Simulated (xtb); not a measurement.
**C3H4 (SMILES C=C=C): GFN2-xTB**

Wanted: a structure relaxation of C3H4. 

Program for the calculation: xtb 6.7.1 later snapshot.

2 further runs of the same task are left out: 2 set aside as unsound or not needed.

**Measured values to compare with.**

From NIST CCCBDB, for the gas: mean polarisability 38.4 bohr³.

The results are compared with them further down.

## Step 1: The molecule

C3H4: 7 atoms, total charge 0, spin state singlet. SMILES: `C=C=C`. Geometry: relaxed at PBE0-D4/def2-TZVP. The run starts from this shape.

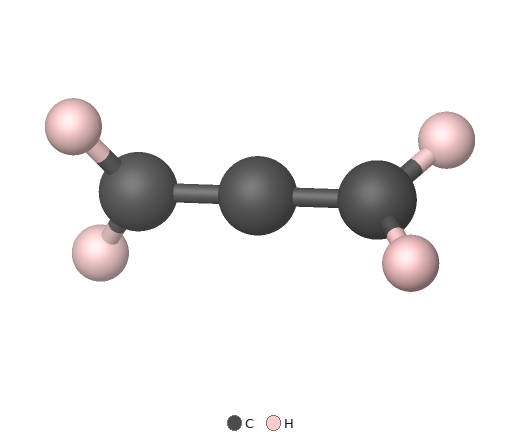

The structure, seen from a chosen angle (carbon dark grey, hydrogen pink).

## Step 2: A structure relaxation at GFN2-xTB

Contents of input.inp:

```
$chrg 0
$spin 0
$end
```

Contents of mol.xyz:

```xyz
7

C     -1.043070     0.330920    -0.700490
C      0.000000     0.000000     0.000000
C      1.043060    -0.330920     0.700500
H     -1.944480    -0.272700    -0.684250
H     -1.042610     1.220370    -1.321810
H      1.814830    -0.972860     0.288850
H      1.172270     0.025170     1.717200
```

Started as:

```
$ xtb mol.xyz --gfn2 -o vtight -I input.inp --parallel 1 | tee run.log
```

The log of the run:

```text
* xtb version 6.7.1
[...]
          :  # basis functions                  16          :
[...]
          :  # electrons                        16          :
[...]
          :  Hamiltonian                  GFN2-xTB          :
[...]
          :  net charge                          0          :
          :  unpaired electrons                  0          :
[...]
   *** convergence criteria satisfied after 9 iterations ***
[...]
   *** GEOMETRY OPTIMIZATION CONVERGED AFTER 13 ITERATIONS ***
[...]
   *** convergence criteria satisfied after 3 iterations ***
[...]
         ::                     SUMMARY                     ::
         :::::::::::::::::::::::::::::::::::::::::::::::::::::
         :: total energy              -8.375034625721 Eh    ::
         :: gradient norm              0.000040150498 Eh/a0 ::
         :: HOMO-LUMO gap              5.626289423761 eV    ::
         ::.................................................::
         :: SCC energy                -8.572979931570 Eh    ::
         :: -> isotropic ES            0.002160727137 Eh    ::
         :: -> anisotropic ES          0.000968181322 Eh    ::
         :: -> anisotropic XC          0.010685198350 Eh    ::
         :: -> dispersion             -0.002296888993 Eh    ::
         :: repulsion energy           0.197945305849 Eh    ::
         :: add. restraining           0.000000000000 Eh    ::
         :: total charge               0.000000000000 e     ::
         :::::::::::::::::::::::::::::::::::::::::::::::::::::
[...]
         8        2.0000           -0.3939924             -10.7211 (HOMO)
         9                         -0.1872300              -5.0948 (LUMO)
[...]
     #   Z          covCN         q      C6AA      α(0)
     1   6          2.833    -0.105    30.630     9.069
     2   6          1.962    -0.002    31.117     9.008
     3   6          2.833    -0.105    30.630     9.069
     4   1          0.926     0.053     2.286     2.364
     5   1          0.926     0.053     2.286     2.364
     6   1          0.926     0.053     2.286     2.364
     7   1          0.926     0.053     2.286     2.364
[...]
     #   Z sym  total        # sym  WBO       # sym  WBO       # sym  WBO
 ---------------------------------------------------------------------------
     1   6      3.985 --     2      1.977     5      0.946     4      0.946
     2   6      3.978 --     1      1.977     3      1.977
     3   6      3.985 --     2      1.977     7      0.946     6      0.946
     4   1      0.997 --     1      0.946
     5   1      0.997 --     1      0.946
     6   1      0.997 --     3      0.946
     7   1      0.997 --     3      0.946
 ---------------------------------------------------------------------------
[...]
molecular dipole:
                 x           y           z       tot (Debye)
 q only:        0.000      -0.000      -0.000
   full:        0.000       0.000      -0.000       0.000
molecular quadrupole (traceless):
[...]
          | TOTAL ENERGY               -8.375034625721 Eh   |
          | GRADIENT NORM               0.000040150498 Eh/α |
          | HOMO-LUMO GAP               5.626289423761 eV   |
           -------------------------------------------------
[...]
```

Standard error:

```text
normal termination of xtb
```

It also wrote xtbopt.xyz:

```text
7
 energy: -8.375034625721 gnorm: 0.000040150498 xtb: 6.7.1
C           -1.03838188326960        0.32945724730391       -0.69737039417146
C            0.00002691746179        0.00021624005435        0.00006271946413
C            1.03832971834185       -0.32953294143482        0.69741424684788
H           -1.93893512894234       -0.26319912471374       -0.68846260510644
H           -1.04866523398873        1.21094343614160       -1.31800969213122
H            1.81096084367816       -0.96661131948796        0.29805494229025
H            1.17666476671886        0.01870646213664        1.70831078280686
```

Wall time 0.058 s (1 thread of Arm Neoverse N1, shared host).

Steps, from the record of the run:

```csv
step,energy from the first frame kept (eV)
0,0.0000
1,-0.0068
2,-0.0073
3,-0.0073
4,-0.0064
5,-0.0072
6,-0.0044
7,-0.0070
8,-0.0072
9,-0.0073
10,-0.0073
11,-0.0074
12,-0.0074
```

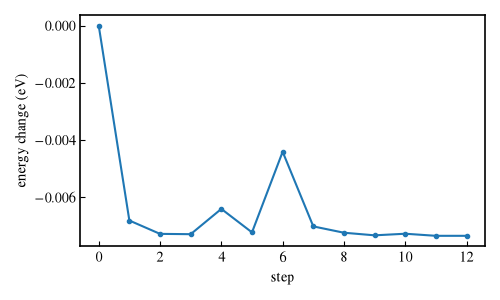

Energy along the run.

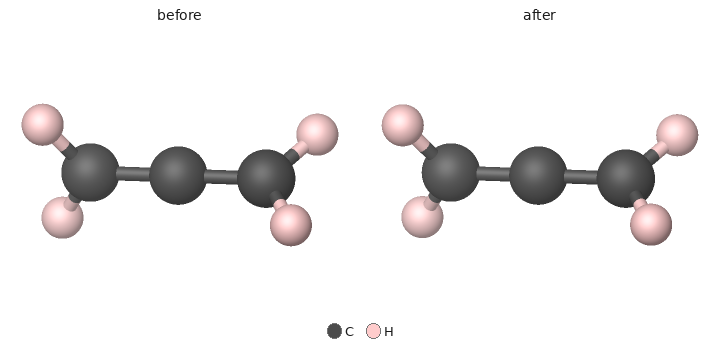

Before and after, at one scale.

After the run. Bond lengths: C1–C2 1.293 Å, C2–C3 1.293 Å, C1–H4 1.078 Å, C1–H5 1.078 Å, C3–H6 1.078 Å, C3–H7 1.078 Å. Angles: C1–C2–C3 180.0°, C2–C1–H4 121.7°, C2–C1–H5 121.7°, C2–C3–H6 121.7°, C2–C3–H7 121.7°, H4–C1–H5 116.5°, H6–C3–H7 116.5°.

## Step 3: Outcome

At GFN2-xTB:

| quantity | value |
| --- | --- |
| total energy at the end | -8.37503 Eh |
| dipole moment | 0.00 D |
| HOMO energy | -10.72 eV |
| LUMO energy | -5.09 eV |
| HOMO–LUMO gap | 5.63 eV |
| dispersion energy | -6.03 kJ/mol |
| mean polarisability (D4 model) | 36.6 bohr³ |

In words: At the final geometry: Bond lengths: C1–C2 1.293 Å, C2–C3 1.293 Å, C1–H4 1.078 Å, C1–H5 1.078 Å, C3–H6 1.078 Å, C3–H7 1.078 Å. Angles: C1–C2–C3 180.0°, C2–C1–H4 121.7°, C2–C1–H5 121.7°, C2–C3–H6 121.7°, C2–C3–H7 121.7°, H4–C1–H5 116.5°, H6–C3–H7 116.5°. The optimisation took 13 steps and changed the energy by -0.007 eV. Mulliken charges run from -0.10 on C1 to +0.05 on H4. Experiment gives 38.4 bohr³ for the mean polarisability (NIST CCCBDB), so the computed value is 1.8 bohr³ (5 %) too low.
